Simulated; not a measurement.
**Energy of MgO along a shift of atoms along one path**

System: MgO (8 atoms in the cell).
Method: DFT PBEsol, scalar-relativistic, plane waves, PAW, PAW set soft_1, no spin polarisation.

The 6 runs differ only in the geometry, by a shift of atoms along one path in a fixed cell. The shift s is measured from run 4: O8 moves along the Cartesian direction (0.00, −1.00, 0.00), and Mg1, Mg2, Mg3, Mg4, O5, O6 and O7 with it in fixed proportion. The structure derives from a Materials Project entry.

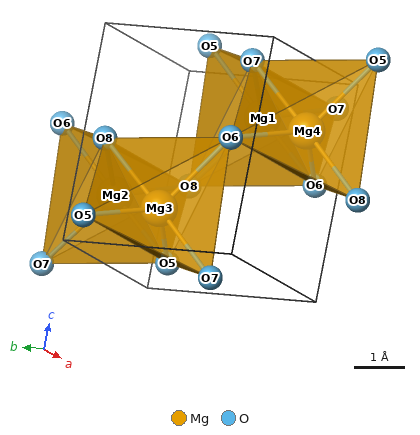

Figure 1. The structure of run 4 (polyhedral view of the cell of the calculation, seen at an oblique angle; polyhedra are completed across the faces of the cell; atoms are numbered from 1 in the order of the input). An atom can appear more than once, as a periodic image.

## Input of run 4
```yaml
crystal:
  lattice:
    - [3.4947663887, 0.0, 0.0]
    - [1.7473831944, -3.0265564729, -4.1947132255]
    - [1.7473831943, 3.0265564729, -4.1947132255]
  atoms:
    - { symbol: Mg, position: [0.876749725, 0.4533010164, 0.7931995335] }
    - { symbol: Mg, position: [0.376749725, 0.9533010164, 0.2931995335] }
    - { symbol: Mg, position: [0.126749725, 0.5431995335, 0.2033010164] }
    - { symbol: Mg, position: [0.626749725, 0.0431995335, 0.7033010164] }
    - { symbol: O, position: [0.6223418922, 0.7042180668, 0.0510981489] }
    - { symbol: O, position: [0.1223418922, 0.2042180668, 0.5510981489] }
    - { symbol: O, position: [0.3723418922, 0.3010981489, 0.9542180668] }
    - { symbol: O, position: [0.8723418922, 0.8010981489, 0.4542180668] }
basis:
  ecutwfc: 520.0
kpoints:
  mp_grid: { grid: [8, 8, 8] }
hamiltonian:
  xc: pbesol
  pseudopotentials: { kind: paw, paw: { folder: soft_1 } }
scf:
  occupations: { method: gaussian, width: 0.05 }
output:
  forces: true
  stress: true
  eigenvalues: true
```

Command:
```bash
dft run input.yaml --threads 2 --pin off --max-ram 4096MiB --backend cpu --events-out ev --progress --plain --runs-dir out
```

Lattice vectors (Å) and fractional positions of run 4:
```
   3.494766    0.000000    0.000000
   1.747383   -3.026556   -4.194713
   1.747383    3.026556   -4.194713
Mg  0.876750  0.453301  0.793200
Mg  0.376750  0.953301  0.293200
Mg  0.126750  0.543200  0.203301
Mg  0.626750  0.043200  0.703301
O   0.622342  0.704218  0.051098
O   0.122342  0.204218  0.551098
O   0.372342  0.301098  0.954218
O   0.872342  0.801098  0.454218
```

Run 3 differs from it as follows:
```diff
-    - { symbol: Mg, position: [0.876749725, 0.4533010164, 0.7931995335] }
-    - { symbol: Mg, position: [0.376749725, 0.9533010164, 0.2931995335] }
-    - { symbol: Mg, position: [0.126749725, 0.5431995335, 0.2033010164] }
-    - { symbol: Mg, position: [0.626749725, 0.0431995335, 0.7033010164] }
-    - { symbol: O, position: [0.6223418922, 0.7042180668, 0.0510981489] }
-    - { symbol: O, position: [0.1223418922, 0.2042180668, 0.5510981489] }
-    - { symbol: O, position: [0.3723418922, 0.3010981489, 0.9542180668] }
-    - { symbol: O, position: [0.8723418922, 0.8010981489, 0.4542180668] }
+    - { symbol: Mg, position: [0.876749725, 0.4565836083, 0.7899169417] }
+    - { symbol: Mg, position: [0.376749725, 0.9565836083, 0.2899169417] }
+    - { symbol: Mg, position: [0.126749725, 0.5399169417, 0.2065836083] }
+    - { symbol: Mg, position: [0.626749725, 0.0399169417, 0.7065836083] }
+    - { symbol: O, position: [0.6223418922, 0.7109914411, 0.0443247745] }
+    - { symbol: O, position: [0.1223418922, 0.2109914411, 0.5443247745] }
+    - { symbol: O, position: [0.3723418922, 0.2943247745, 0.9609914411] }
+    - { symbol: O, position: [0.8723418922, 0.7943247745, 0.4609914411] }
```

## Results, with one run withheld

```tsv
run	shift s of O8 (Å)	free energy per atom, from the lowest run given (meV)	pressure (GPa)	gap on the mesh (eV)	force along the path (eV/Å)
1	−0.1640	87.94	3.95	3.19	14.114
2	−0.0820	1.26	0.48	3.27	3.643
3	−0.0410	?	?	?	?
4	0.0000	0.00	0.44	3.27	−2.902
5	0.0410	21.04	1.36	3.24	−5.222
6	0.0820	52.72	2.76	3.19	−7.067
```

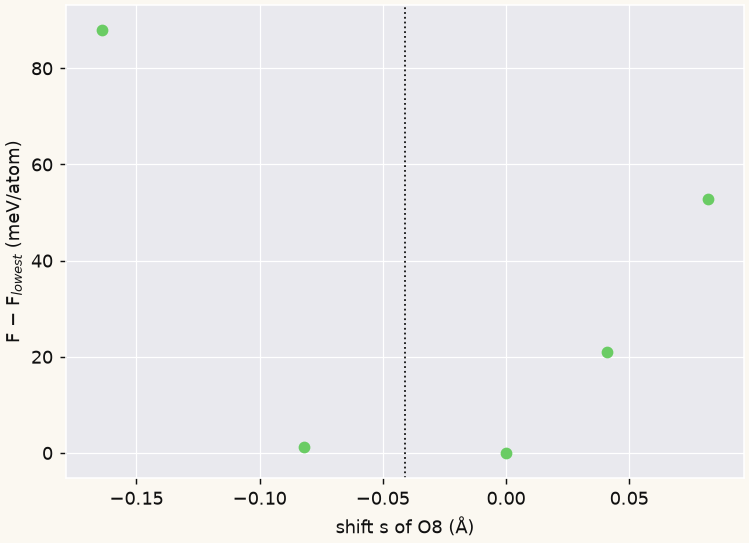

Figure 2. Free energy per atom of the runs given; the dotted line marks run 3.

What should run 3 give?

A cubic polynomial in the coordinate, fitted to the 5 runs given, misses them by at most 0.26 meV per atom. With x = s + 0.0246, it reads F = −6.8756 + 158.84 x + 4731.2 x² − 9230 x³ (meV per atom). At run 3 it gives −8.17 meV per atom, and the run itself gives −7.72. The slope of the fit gives a force −dF/ds of 0.030 eV/Å along the path (summed over the atoms that move), and the printed forces give 0.000 eV/Å. The fit has its minimum at s = −0.0406 Å. The gap on the mesh lies between 3.19 eV (run 1) and 3.28 eV (run 3); run 3 has 3.28 eV. These are gaps of this functional on this mesh, which can miss the band edges; they aren't the measured gap.

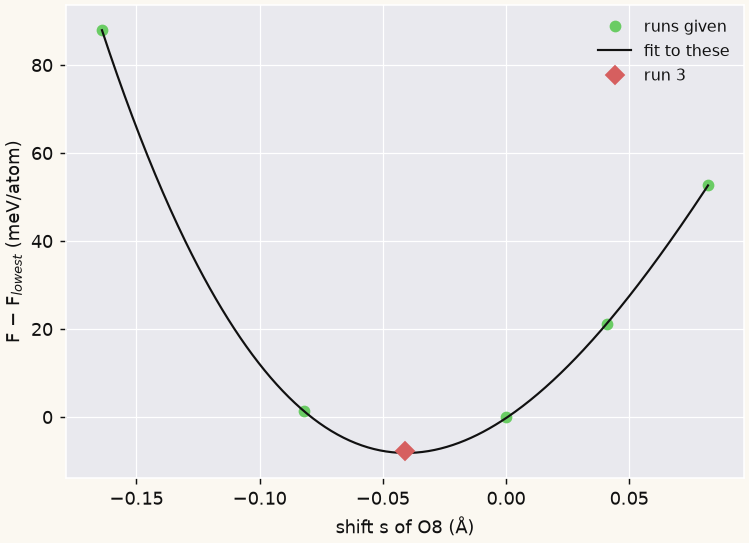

Figure 3. The fit and the withheld run.

## Output, shortened to warnings, some set-up lines, iterations and results (run 3)
```
Warning: [file] the record states the generating functional pbe (its physics header spells it `PBE`), which answers neither for hamiltonian.xc's functional nor for the pbesol family's — results may be inconsistent (PPs are generated against a specific XC)
Warning: [file] the record states the generating functional pbe (its physics header spells it `PBE`), which answers neither for hamiltonian.xc's functional nor for the pbesol family's — results may be inconsistent (PPs are generated against a specific XC)
Basis set: ecut = 520 eV, 2371 PW (Γ), exchange–correlation on 54×90×90 points (8 copies of the dense FFT grid, shifted against one another)
Symmetry: 8 space group operations
k-points: 95 of 512 (time reversal used)
Initial density: superposition of atomic densities (chi_scale 0.1, normalization cell, long waves kept (reshape's long-wave potential 0.00 eV rms))
[...]
SCF iter   1: F=—  HF=-9903.509859 eV  |F-HF|=—  |Δ(HF+E_count)|=         —  Δρ=6.75e-2  dr2=2.99e0  ethr=3.10e-3  ⟨swp⟩=6.7  Hψ=17024  notcnv=0  defer=16
SCF iter   2: F=—  HF=-9903.049692 eV  |F-HF|=—  |Δ(HF+E_count)|=   4.60e-1  Δρ=3.51e-2  dr2=9.93e-1  ethr=3.10e-3  ⟨swp⟩=2.0  Hψ=7179  notcnv=0  defer=315
SCF iter   3: F=—  HF=-9902.972688 eV  |F-HF|=—  |Δ(HF+E_count)|=   7.70e-2  Δρ=5.63e-3  dr2=4.50e-2  ethr=1.55e-3  ⟨swp⟩=3.1  Hψ=6550  notcnv=0  defer=315
SCF iter   4: F=—  HF=-9902.972007 eV  |F-HF|=—  |Δ(HF+E_count)|=   6.80e-4  Δρ=1.54e-3  dr2=1.79e-3  ethr=7.03e-5  ⟨swp⟩=3.0  Hψ=6573  notcnv=0  defer=315
SCF iter   5: F=—  HF=-9902.973773 eV  |F-HF|=—  |Δ(HF+E_count)|=   1.77e-3  Δρ=1.04e-3  dr2=6.46e-4  ethr=2.80e-6  ⟨swp⟩=2.0  Hψ=5320  notcnv=0  defer=220
SCF iter   6: F=—  HF=-9902.973619 eV  |F-HF|=—  |Δ(HF+E_count)|=   1.54e-4  Δρ=1.57e-4  dr2=1.09e-5  ethr=1.01e-6  ⟨swp⟩=2.0  Hψ=4930  notcnv=0  defer=220
SCF iter   7: F=—  HF=-9902.973644 eV  |F-HF|=—  |Δ(HF+E_count)|=   2.48e-5  Δρ=1.56e-5  dr2=1.21e-7  ethr=1.70e-8  ⟨swp⟩=2.0  Hψ=5172  notcnv=0  defer=220
SCF iter   8: F=-9902.973644 eV  HF=-9902.973644 eV  |F-HF|=3.06e-9  |Δ(HF+E_count)|=   2.17e-7  Δρ=2.81e-6  dr2=4.72e-9  ethr=1.56e-10  ⟨swp⟩=10.6  Hψ=16119  notcnv=0
SCF 1 converged in 8 iterations: F = -9902.973644 eV  dr2 = 4.72e-9
SCF converged after 8 iterations
Free energy (F): -9902.973644 eV
Harris-Foulkes:  -9902.973644 eV  (|F-HF|=3.06e-9)
Internal energy: -9902.973644 eV  (E = F + TS)
E sigma→0 (E₀):  -9902.973644 eV
Fermi energy:    7.562276 eV
--- Per-component energies (eV) ---
  E_band       = -1300.448389
  E_kinetic    = 967.272636
  E_local      = -7670.432340  (includes V_loc(G=0)·N_el)
  E_nonlocal   = 991.461217
  E_hartree    = 2628.831733
  E_xc         = -395.462102
  E_vxc        = -509.245791  (∫ρ·V_xc dr)
  E_paw        = -1784.892277  (= ΣΔE_a)
  E_vpaw       = -337.170253  (= ΣTr[D̂ρ^β])
  E_aug_tail   = 0.000842  (compensation charges beyond the density's cutoff)
  E_ewald      = -4640.129954
  E_core_change = 0.376601  (= ΣΔE_core)
  E_smearing   = -0.000000  (= −TS)
  E_closure    = -0.000000  (closes the sum)
  Σ components = -9902.973644   (vs F -9902.973644, Δ=0.00e0)
--- Forces (eV/Å), atoms counted from 1 ---
  atom   1  Mg    -0.00000000     0.00000270    -0.18432408
  atom   2  Mg    -0.00000000     0.00000270    -0.18432408
  atom   3  Mg     0.00000000    -0.00000270    -0.18432408
  atom   4  Mg     0.00000000    -0.00000270    -0.18432408
  atom   5  O     -0.00000000     0.00000248     0.18431905
  atom   6  O     -0.00000000     0.00000248     0.18431905
  atom   7  O     -0.00000000    -0.00000248     0.18431905
  atom   8  O     -0.00000000    -0.00000248     0.18431905
  max |Σ_I F_I| component: 2.01e-5 eV/Å
--- Stress (GPa, compression-positive) ---
       -0.063305       0.000000      -0.000000
        0.000000      -0.063306      -0.000000
       -0.000000      -0.000000       0.434163
  P = ⅓ Tr σ = 0.1025 GPa (1.025 kbar)
```

Warnings of the run: the PAW datasets were made with another functional.

Time and hardware: 6 timed runs behind this (PBEsol single point; inputs of 8 atoms) took 34 to 41 s of wall time each (median 35 s), on 2 threads of Arm Neoverse N1. The hosts were shared, and the program was a development build.
